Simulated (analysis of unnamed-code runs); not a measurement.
# A hopping polaron: hole on Cl in Li₂ZnCl₄

In Li₂ZnCl₄ (Fd3̄m) one electron was removed, and the hole traps itself on a Cl atom with the lattice distorted round it. The picture follows the energy (PBEsol+U, 56 atoms) while all atoms move in a straight line from the structure with the hole on one atom to that with it on another, 3.2 Å away, keeping the lowest state found at each point.

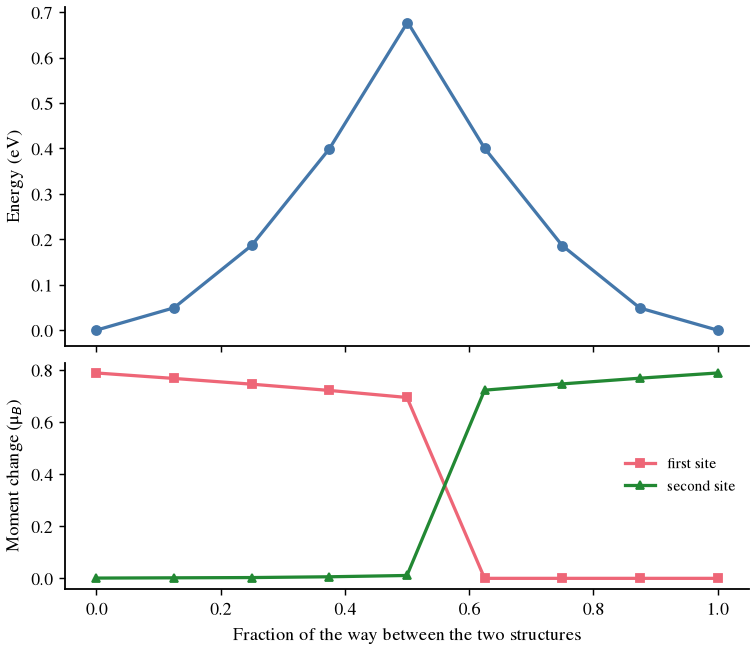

The energy rises to about 0.68 eV, where the state with the hole on the first atom crosses that with it on the second, 0.50 of the way along, and both ends are alike. At the start the hole sits on the first Cl atom, whose moment differs from that in the host by 0.79 μB; at the end it sits on the second. The straight line between the structures isn't the lowest path, and only a few of its points were run, so this is a rough figure for the barrier. Both the trapping and the barrier depend on the U that was chosen. A hole shared by two neighbouring anions wasn't compared. The host's structure is taken as given; whether Li₂ZnCl₄ has it at room conditions isn't tested.

Values given without a source come from calculations.

Measured cost of this study's runs, whether or not they are used above (Li2ZnCl4, 56 atoms, k-mesh 1×1×1, cutoff 420 eV), all on 4 threads of Intel Xeon Platinum 8488C (Sapphire Rapids), shared host:

| run | level | charge | runs | wall time |
| --- | --- | --- | --- | --- |
| relaxation of atoms | PBEsol+U | 0 | 1 | 18 s |
| relaxation of atoms | PBEsol+U, spin-polarised | +1 | 2 | 2.4 to 3.4 min each |
| SCF, from a saved state | PBEsol+U, spin-polarised | +1 | 10 | 42 s to 3.9 min each |
| SCF | PBEsol+U, spin-polarised | +1 | 1 | 77 s |

Each time is that of one step. Some steps read the files of earlier runs, which need not all be listed here.
